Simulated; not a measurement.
## Single-point calculation of Mg2NiS3

Mg2NiS3 (6 atoms in the cell), computed with DFT, PBEsol, plane waves, PAW, Ueff = 8 eV on Ni d, spin-polarised.

The structure was made by a generator, so it may or may not be a known phase. Figures and captions count atoms from 1; the log counts them from 0 in places.

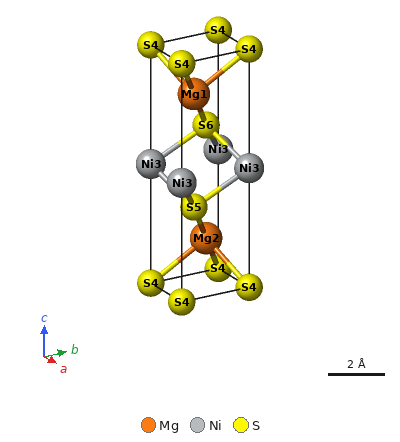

*The structure as given in the input (ball-and-stick view of the cell of the calculation, seen slightly off an axis; atoms are numbered from 1 in the order of the input).*

Near neighbours in the crystal (not all of them lie inside the picture): Mg has 6 S at 2.59 to 2.61 Å; Ni has 6 S at 2.47 Å; S has 6 Mg at 2.59 Å; S has 3 Mg at 2.61 Å and 3 Ni at 2.47 Å.

**Input file**
```yaml
crystal:
  lattice:
    - [3.6262220859, 0.0, 0.0]
    - [-1.813111043, 3.1404004462, 0.0]
    - [0.0, 0.0, 8.7579190814]
  atoms:
    - { symbol: Mg, position: [0.6666666667, 0.3333333333, 0.8260979536] }
    - { symbol: Mg, position: [0.3333333333, 0.6666666667, 0.1739020464] }
    - { symbol: Ni, position: [0.0, 0.0, 0.5], spin: 1.45 }
    - { symbol: S, position: [0.0, 0.0, 0.0] }
    - { symbol: S, position: [0.6666666667, 0.3333333333, 0.3514091233], spin: 0.22 }
    - { symbol: S, position: [0.3333333333, 0.6666666667, 0.6485908767], spin: 0.22 }
basis:
  ecutwfc: 420
kpoints:
  mp_grid: { grid: [12, 12, 4] }
hamiltonian:
  xc: pbesol
  hubbard: { sites: [{ species: Ni, l: d, u_eff: 8.0 }], double_counting: amf }
scf:
  occupations: { method: gaussian, width: 0.02 }
output:
  forces: true
  eigenvalues: true
  stress: true
magnetization:
  spin_polarized: true
```

Hardware: 1 thread of Intel Xeon (Sapphire Rapids), 64 GiB of memory available, shared host.

Launch command:
```bash
dft run input.yaml --threads 1 --pin off --max-ram 2560MiB --backend cpu --events-out ev --progress --plain --runs-dir out
```

**The program's output**
```
Mg: projections on atomic orbitals take those of the free atom [He] 2s2 2p6 3s2, of charge +0.00 (hamiltonian.pseudopotentials.projection_atoms); the dataset's partial waves leave at most 2.0e-8 of an orbital's norm unspanned inside its sphere
Ni: projections on atomic orbitals take those of the free atom [Ne] 3s2 3p6 3d8 4s2, of charge +0.00 (hamiltonian.pseudopotentials.projection_atoms); the dataset's partial waves leave at most 1.6e-6 of an orbital's norm unspanned inside its sphere
S: projections on atomic orbitals take those of the free atom [Ne] 3s2 3p4, of charge +0.00 (hamiltonian.pseudopotentials.projection_atoms); the dataset's partial waves leave at most 1.6e-7 of an orbital's norm unspanned inside its sphere
Engine: dft, x86_64-unknown-linux-gnu
Pseudopotentials: kind: paw
Pseudopotential: Mg, paw, valence charge 10, recommended cutoff 420 eV (normal), Mg.paw
Pseudopotential: Ni, paw, valence charge 18, recommended cutoff 420 eV (normal), Ni.paw
Pseudopotential: S, paw, valence charge 6, recommended cutoff 420 eV (normal), S.paw
Functional definition: PBEsol
  exchange = pbesol_x
  correlation = pbesol_c
Crystal: 6 atoms, lattice volume = 99.733 Å³
Basis set: ecut = 420 eV, 1937 PW (Γ), exchange–correlation on 50×50×120 points (8 copies of the dense FFT grid, shifted against one another)
Bands: 35, of which v1, the nominal top of the filled ones, is band 28 counted from 1 (27 counted from 0)
Symmetry: 12 space group operations
Space group: P-3m1 (ITA 164), of the structure as read, at distance tolerance 4.6e-5 Å
Magnetic group: BNS 164.85 (UNI 1315), of the structure as read, at distance tolerance 4.6e-5 Å
k-points: 69 of 576
Non-local potential: Mg, projectors of the file, l = 0: 3, l = 1: 2, l = 2: 1
Non-local potential: Ni, projectors of the file, l = 0: 3, l = 1: 2, l = 2: 3, l = 3: 1
Non-local potential: S, projectors of the file, l = 0: 2, l = 1: 2, l = 2: 2
PAW form: soft (Blöchl's): semilocal exchange-correlation on the pseudo side does not see the compensation charge
PAW frozen core: Mg, regenerated for the run's functional, and the local potential with it (the file was generated under x = pbe(κ = 0.804, μ = 0.2195149727645171), c = pbe(β = 0.06672455060314922))
PAW frozen core: Ni, regenerated for the run's functional, and the local potential with it (the file was generated under x = pbe(κ = 0.804, μ = 0.2195149727645171), c = pbe(β = 0.06672455060314922))
PAW frozen core: S, regenerated for the run's functional, and the local potential with it (the file was generated under x = pbe(κ = 0.804, μ = 0.2195149727645171), c = pbe(β = 0.06672455060314922))
PAW one-centre angular grid: Mg, 110 points (default); XC on 64 Gauss nodes
PAW one-centre angular grid: Ni, 590 points (default); XC on 64 Gauss nodes
PAW one-centre angular grid: S, 110 points (default); XC on 64 Gauss nodes
Initial density: superposition of atomic densities (chi_scale 0.1, normalization cell, long waves kept (reshape's long-wave potential 0.64 eV rms))
Starting moments: Σ|m| = 1.89 μB on 3 of 6 sites
Initial wavefunctions: pseudopotential atomic-orbital guess
Functional: x = pbesol(κ = 0.804, μ = 0.12345679012345678), c = pbesol(β = 0.046)
SCF iter   1: F=—  HF=-12290.468648 eV  |F-HF|=—  |Δ(HF+E_count)|=         —  Δρ=7.82e-2 (↑2.42e-2 ↓7.82e-2)  dr2=7.45e0  dr2_m=9.53e-1  M=1.123 μB ∫|m|=1.140 μB  β_m=0.30  ethr=3.10e-3  ⟨swp⟩=6.5  Hψ=19185  notcnv=0
preconditioner: auto → Kerker (q_TF=auto, 2.478 Å⁻¹)  [metal: Δε(μ)=0.018 eV  Ē_g=8.897 eV  σ=0.020 eV  W_gap=0.43  n_scr=36 (ndim 8)  ℏωp=21.0 eV  f_vac=0.000  D(μ)=3.22/eV (n_scr^D=24)]
spin=Collinear: Kerker preconditioning applied to the charge; magnetization (m = ρ↑ − ρ↓) channel mixes plain (no charge-response kernel on spin).
SCF iter   2: F=—  HF=-12290.496551 eV  |F-HF|=—  |Δ(HF+E_count)|=   2.79e-2  Δρ=5.26e-2 (↑1.46e-2 ↓5.26e-2)  dr2=4.28e0  dr2_m=5.44e-1  M=1.984 μB ∫|m|=1.993 μB  β_m=0.30  ethr=3.10e-3  ⟨swp⟩=2.8  Hψ=10300  notcnv=0  defer=274
SCF iter   3: F=—  HF=-12291.175321 eV  |F-HF|=—  |Δ(HF+E_count)|=   6.79e-1  Δρ=3.73e-2 (↑1.44e-2 ↓3.73e-2)  dr2=2.45e0  dr2_m=4.06e-1  M=2.000 μB ∫|m|=2.009 μB  β_m=0.30  ethr=3.10e-3  ⟨swp⟩=2.1  Hψ=7423  notcnv=0  defer=263
SCF iter   4: F=—  HF=-12291.662549 eV  |F-HF|=—  |Δ(HF+E_count)|=   4.87e-1  Δρ=3.03e-2 (↑3.03e-2 ↓1.42e-2)  dr2=1.18e0  dr2_m=1.10e-1  M=2.000 μB ∫|m|=2.009 μB  β_m=1.00  ethr=3.10e-3  ⟨swp⟩=3.2  Hψ=10091  notcnv=0  defer=255
SCF iter   5: F=—  HF=-12291.718531 eV  |F-HF|=—  |Δ(HF+E_count)|=   5.60e-2  Δρ=1.63e-2 (↑8.33e-3 ↓1.63e-2)  dr2=4.72e-1  dr2_m=1.22e-1  M=2.000 μB ∫|m|=2.028 μB  β_m=0.30  ethr=2.11e-3  ⟨swp⟩=2.4  Hψ=8126  notcnv=0  defer=254
SCF iter   6: F=—  HF=-12291.917910 eV  |F-HF|=—  |Δ(HF+E_count)|=   1.99e-1  Δρ=1.76e-2 (↑5.48e-3 ↓1.76e-2)  dr2=2.45e-1  dr2_m=8.30e-2  M=2.000 μB ∫|m|=2.026 μB  β_m=0.30  ethr=8.42e-4  ⟨swp⟩=3.3  Hψ=8070  notcnv=0  defer=254
SCF iter   7: F=—  HF=-12292.008765 eV  |F-HF|=—  |Δ(HF+E_count)|=   9.09e-2  Δρ=1.03e-2 (↑1.03e-2 ↓3.15e-3)  dr2=8.67e-2  dr2_m=3.27e-2  M=2.000 μB ∫|m|=2.024 μB  β_m=0.30  ethr=4.37e-4  ⟨swp⟩=3.1  Hψ=10686  notcnv=0  defer=269
SCF iter   8: F=—  HF=-12292.081215 eV  |F-HF|=—  |Δ(HF+E_count)|=   7.25e-2  Δρ=1.04e-2 (↑1.04e-2 ↓2.17e-3)  dr2=9.51e-2  dr2_m=2.50e-2  M=2.000 μB ∫|m|=2.024 μB  β_m=0.30  ethr=1.55e-4  ⟨swp⟩=2.7  Hψ=7659  notcnv=0  defer=274
Mixer restart at iter 8: flushing history
spin-set hold released at iteration 8 (site moments contracting): the magnetisation degrees of freedom join the quasi-Newton model from the next iteration; the mixer history was flushed
SCF iter   9: F=—  HF=-12292.108552 eV  |F-HF|=—  |Δ(HF+E_count)|=   2.73e-2  Δρ=6.82e-3 (↑5.11e-3 ↓6.82e-3)  dr2=6.16e-3  dr2_m=3.10e-2  M=2.000 μB ∫|m|=2.025 μB  β_m=0.53  ethr=1.55e-4  ⟨swp⟩=2.5  Hψ=7998  notcnv=0  defer=273
SCF iter  10: F=—  HF=-12292.163279 eV  |F-HF|=—  |Δ(HF+E_count)|=   5.47e-2  Δρ=5.81e-3 (↑3.23e-3 ↓5.81e-3)  dr2=9.77e-3  dr2_m=1.80e-2  M=2.000 μB ∫|m|=2.024 μB  β_m=0.49  ethr=1.10e-5  ⟨swp⟩=2.2  Hψ=7929  notcnv=0  defer=273
SCF iter  11: F=—  HF=-12292.193911 eV  |F-HF|=—  |Δ(HF+E_count)|=   3.06e-2  Δρ=2.81e-3 (↑7.27e-4 ↓2.81e-3)  dr2=8.93e-3  dr2_m=2.64e-3  M=2.000 μB ∫|m|=2.022 μB  β_m=0.70  ethr=1.10e-5  ⟨swp⟩=2.5  Hψ=7935  notcnv=0  defer=271
SCF iter  12: F=—  HF=-12292.195550 eV  |F-HF|=—  |Δ(HF+E_count)|=   1.64e-3  Δρ=3.35e-4 (↑2.54e-4 ↓3.35e-4)  dr2=1.90e-3  dr2_m=2.69e-5  M=2.000 μB ∫|m|=2.021 μB  β_m=0.85  ethr=1.10e-5  ⟨swp⟩=2.2  Hψ=7597  notcnv=0  defer=271
SCF iter  13: F=—  HF=-12292.195272 eV  |F-HF|=—  |Δ(HF+E_count)|=   2.78e-4  Δρ=2.58e-4 (↑1.14e-4 ↓2.58e-4)  dr2=4.61e-4  dr2_m=1.21e-5  M=2.000 μB ∫|m|=2.020 μB  β_m=0.90  ethr=3.39e-6  ⟨swp⟩=2.0  Hψ=7041  notcnv=0  defer=270
SCF iter  14: F=—  HF=-12292.195176 eV  |F-HF|=—  |Δ(HF+E_count)|=   9.62e-5  Δρ=1.34e-4 (↑1.33e-4 ↓1.34e-4)  dr2=1.92e-4  dr2_m=6.20e-8  M=2.000 μB ∫|m|=2.020 μB  β_m=0.95  ethr=8.24e-7  ⟨swp⟩=2.2  Hψ=6825  notcnv=0  defer=270
SCF iter  15: F=—  HF=-12292.195128 eV  |F-HF|=—  |Δ(HF+E_count)|=   4.80e-5  Δρ=1.93e-4 (↑4.81e-5 ↓1.93e-4)  dr2=6.13e-5  dr2_m=6.53e-6  M=2.000 μB ∫|m|=2.020 μB  β_m=0.93  ethr=3.44e-7  ⟨swp⟩=2.2  Hψ=7734  notcnv=0  defer=270
SCF iter  16: F=—  HF=-12292.195117 eV  |F-HF|=—  |Δ(HF+E_count)|=   1.12e-5  Δρ=2.03e-5 (↑2.03e-5 ↓1.51e-5)  dr2=1.02e-6  dr2_m=1.05e-7  M=2.000 μB ∫|m|=2.020 μB  β_m=0.96  ethr=1.09e-7  ⟨swp⟩=2.0  Hψ=6362  notcnv=0  defer=270
iter 17 met the thresholds in force, and the SCF goes on: an eigenvalue changes by 0.56 meV, over its tolerance of 0.50 meV (output.eigenvalues, Limitations)
SCF iter  17: F=-12292.195117 eV  HF=-12292.195117 eV  |F-HF|=1.05e-8  |Δ(HF+E_count)|=   1.81e-7  Δρ=4.29e-6 (↑4.28e-6 ↓4.29e-6)  dr2=6.34e-8  dr2_m=1.88e-9  M=2.000 μB ∫|m|=2.020 μB  β_m=0.98  ethr=1.79e-10  ⟨swp⟩=9.9  Hψ=26289  notcnv=0
SCF iter  18: F=-12292.195117 eV  HF=-12292.195117 eV  |F-HF|=7.49e-10  |Δ(HF+E_count)|=   2.70e-8  Δρ=2.11e-6 (↑6.99e-7 ↓2.11e-6)  dr2=5.85e-9  dr2_m=8.66e-10  M=2.000 μB ∫|m|=2.020 μB  ethr=1.13e-10  ⟨swp⟩=2.0  Hψ=14455  notcnv=0
SCF 1 converged in 18 iterations: F = -12292.195117 eV  dr2 = 5.85e-9
  greatest PAW one-centre occupation: 1.001 electrons in one spin orbital (limit 2), on the Ni atom at site 2 (counted from 0), in its partial waves of l = 1
Symmetry: 4 space group operations
k-points: 164 of 576
Initial density: read from a saved state, or passed on in memory by an earlier SCF of this step, an earlier step, the calling program or the single point that the run made first
Starting moments: Σ|m| = 1.89 μB on 3 of 6 sites; this step starts from the density that it was given
Initial wavefunctions: those read from a saved state, or passed on in memory by an earlier step or the calling program
iter 1 solved again at ethr=1.05e-11 eV; its pass at ethr=1.79e-6 eV (dr2=5.85e-9 eV) is discarded
SCF iter   1: F=—  HF=-12292.195117 eV  |F-HF|=—  |Δ(HF+E_count)|=         —  Δρ=2.11e-6 (↑7.00e-7 ↓2.11e-6)  dr2=5.86e-9  dr2_m=8.66e-10  M=2.000 μB ∫|m|=2.020 μB  ethr=1.05e-11  ⟨swp⟩=1.0  Hψ=54871  notcnv=0
preconditioner: auto → Resta (q_TF=auto, 2.478 Å⁻¹)  ε∞=5.5  [insulator: Δε(μ)=1.885 eV  Ē_g=9.963 eV  σ=0.020 eV  W_gap=1.00  n_scr=36 (ndim 8)  ℏωp=21.0 eV  f_vac=0.000  D(μ)=0.00/eV (n_scr^D=0)  ε∞_Penn≈5.5]
spin=Collinear: Resta preconditioning applied to the charge; magnetization (m = ρ↑ − ρ↓) channel mixes plain (no charge-response kernel on spin).
SCF iter   2: F=-12292.195117 eV  HF=-12292.195117 eV  |F-HF|=3.27e-8  |Δ(HF+E_count)|=   9.22e-9  Δρ=2.85e-6 (↑1.87e-6 ↓2.85e-6)  dr2=3.43e-8  dr2_m=4.37e-10  M=2.000 μB ∫|m|=2.020 μB  ethr=1.05e-11  ⟨swp⟩=1.5  Hψ=45414  notcnv=0
SCF 2 converged in 2 iterations: F = -12292.195117 eV  dr2 = 3.43e-8
SCF converged after 18 iterations
an eigenvalue changed by more than its tolerance at an iteration that met the thresholds in force, so the SCF went on 1 time: the last check found none over its tolerance
Magnetization: 2.0000 μB (29.0000 up, 27.0000 down)
Absolute magnetization: 2.0184 μB (∫|ρ↑−ρ↓|, with the PAW one-centre terms)
Spin contamination: 0.0031 ħ² per cell (⟨S²⟩ above its minimum at these occupations)
Per-site moments (μB) at R_I (Å): [(0.013352788913439589, 1.067949058979265), (0.013352788913439835, 1.067949058979265), (1.7264704609709323, 1.0168493894591766), (0.008501654903589267, 1.067949058979265), (0.06246912260593388, 1.0168493894591766), (0.06246912260593387, 1.0168493894591768)]
Free energy (F): -12292.195117 eV
Harris-Foulkes:  -12292.195117 eV  (|F-HF|=7.49e-10)
Internal energy: -12292.195117 eV  (E = F + TS)
E sigma→0 (E₀):  -12292.195117 eV
Fermi energy:    9.014962 eV
--- Per-component energies (eV) ---
  E_band       = -1107.137811
  E_kinetic    = 751.168628
  E_local      = -8625.965934  (includes V_loc(G=0)·N_el)
  E_nonlocal   = 913.591665
  E_hartree    = 3447.332746
  E_xc         = -431.530939
  E_vxc        = -447.596485  (∫ρ·V_xc dr)
  E_hubbard    = -3.550297  (on-site DFT+U / exact-exchange correction)
  E_vhub       = -7.100513  (the Hubbard potential's part of the band-sum identity)
  E_paw        = -3907.507158  (= ΣΔE_a)
  E_vpaw       = -585.907242  (= ΣTr[D̂ρ^β])
  E_aug_tail   = 0.000516  (compensation charges beyond the density's cutoff)
  E_ewald      = -4436.235205
  E_core_change = 0.500861  (= ΣΔE_core)
  E_smearing   = -0.000000  (= −TS)
  E_closure    = 0.000000  (closes the sum)
  Σ components = -12292.195117   (vs F -12292.195117, Δ=0.00e0)
DFT+U double counting: amf (around mean field; hamiltonian.hubbard.double_counting)
--- Forces (eV/Å), atoms counted from 1 ---
  atom   1  Mg     0.00000000    -0.00000000     0.08982464
  atom   2  Mg    -0.00000000     0.00000000    -0.08982464
  atom   3  Ni     0.00000000     0.00000000     0.00000000
  atom   4  S      0.00000000     0.00000000     0.00000000
  atom   5  S     -0.00000000     0.00000000    -0.52991156
  atom   6  S      0.00000000    -0.00000000     0.52991156
  max |Σ_I F_I| component: 3.76e-18 eV/Å
--- Stress (GPa, compression-positive) ---
       -0.295731       0.000000      -0.000000
        0.000000      -0.295731      -0.000000
       -0.000000      -0.000000       0.942821
  P = ⅓ Tr σ = 0.1171 GPa (1.171 kbar)
--- Band table (eV; the first three rows and the last of 138) ---
  k-point 0 ↑: bands = ["-97.8302", "-66.6875", "-66.6873", "-58.3306", "-58.3306", "-58.2827", "-33.6339", "-33.6305", "-33.6288", "-33.6288", "-33.6284", "-33.6284", "-5.5362", "-4.3914", "-4.1869", "2.6640", "2.6640", "2.7939", "3.6979", "4.1807", "4.1807", "4.9835", "7.2244", "7.2244", "7.6332", "7.6332", "7.7813", "8.0055", "8.0055", "11.3511", "12.1979", "12.5709", "14.4283", "14.4283", "15.2571"]
  k-point 1 ↑: bands = ["-97.8302", "-66.6875", "-66.6873", "-58.3306", "-58.3306", "-58.2827", "-33.6339", "-33.6305", "-33.6288", "-33.6288", "-33.6284", "-33.6284", "-5.4889", "-4.6629", "-3.9366", "2.3958", "2.6639", "2.6639", "4.1522", "4.1807", "4.1807", "5.2275", "7.2274", "7.2707", "7.2707", "7.5490", "7.5490", "8.0428", "8.0428", "11.8279", "12.0923", "12.7062", "14.2993", "14.2993", "15.2008"]
  k-point 2 ↑: bands = ["-97.8302", "-66.6875", "-66.6873", "-58.3306", "-58.3306", "-58.2827", "-33.6339", "-33.6305", "-33.6288", "-33.6288", "-33.6284", "-33.6284", "-5.4269", "-4.8362", "-3.7985", "2.1454", "2.6639", "2.6639", "4.1807", "4.1807", "4.3748", "6.0670", "6.2031", "7.3944", "7.3944", "7.3948", "7.3948", "8.0725", "8.0725", "12.0098", "12.5210", "12.6277", "14.2071", "14.2071", "14.6873"]
  k-point 68 ↓: bands = ["-95.6933", "-66.6825", "-66.6825", "-56.2308", "-56.2308", "-56.2100", "-33.6280", "-33.6277", "-33.6277", "-33.6269", "-33.6249", "-33.6249", "-3.5271", "-3.5271", "-3.3958", "2.1677", "2.1677", "2.4282", "3.2594", "3.8967", "3.8967", "4.8407", "4.9521", "4.9521", "5.7799", "6.0247", "6.0247", "10.6982", "10.6982", "12.9890", "13.4275", "13.4275", "14.2605", "14.7101", "14.7101"]
Occupation matrices written to [file]
```

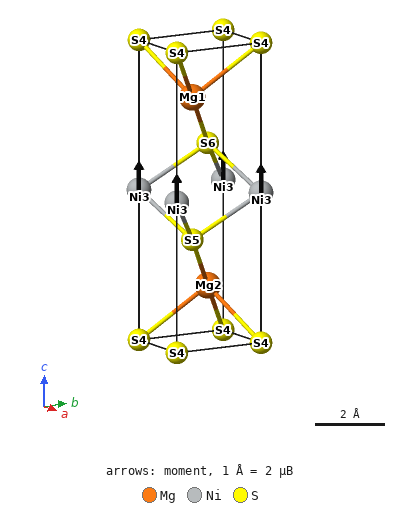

*Magnetic moments of the sites as black arrows (ball-and-stick view of the cell of the calculation, seen slightly off an axis; atoms are numbered from 1 in the order of the input); small moments hardly show. The run is collinear, so the axis drawn is arbitrary.*

Site moments: Ni3 (1.73 μB); S5, S6 (0.06 μB). They are counted near the atoms and needn't add up to the moment of the cell.

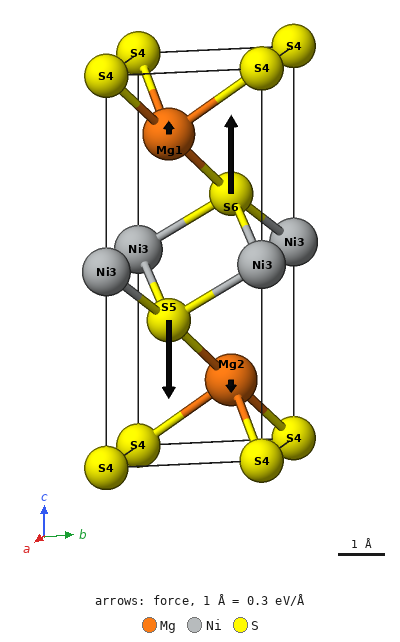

*Forces on the atoms as black arrows (ball-and-stick view of the cell of the calculation, seen slightly off an axis; atoms are numbered from 1 in the order of the input).*

The largest act on S5, S6 (0.53 eV/Å). The geometry is not a stationary point of this energy.

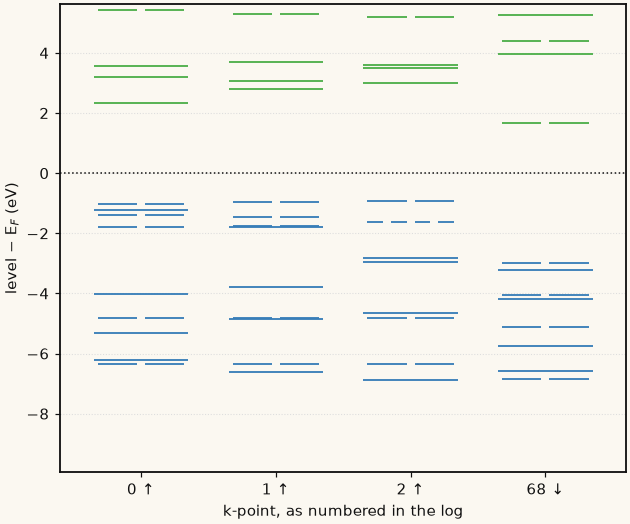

*Kohn–Sham levels near the Fermi level (dotted) at the few k-points that the log prints; levels within 0.02 eV of each other stand side by side.*

Among these points the highest filled and lowest empty levels are 2.63 eV apart; the gap on the full mesh, 1.89 eV, has an edge at a point that isn't printed.

**Key numbers**

- outcome: converged
- space group (tolerance 0.01 Å): P-3m1 (164)
- electrons treated: 56
- free energy: −12292.1951 eV
- Fermi energy: 9.015 eV
- gap on the k-point mesh: 1.89 eV
- net moment of the cell: 2.00 μB
- integrated absolute moment: 2.02 μB
- pressure: 0.12 GPa
- largest force (length of the vector): 0.530 eV/Å
- wall time: 73 s
- peak memory: 1.2 GiB

**Remarks**

Settings chosen away from the usual ones: hamiltonian.xc set to pbesol (from pbe); hamiltonian.hubbard set to {"sites": [{"species": "Ni", "l": "d", "u_eff": 8.0}], "double_counting": "amf"}. Notes on the run: the search outside the symmetry group is no proof of a minimum.
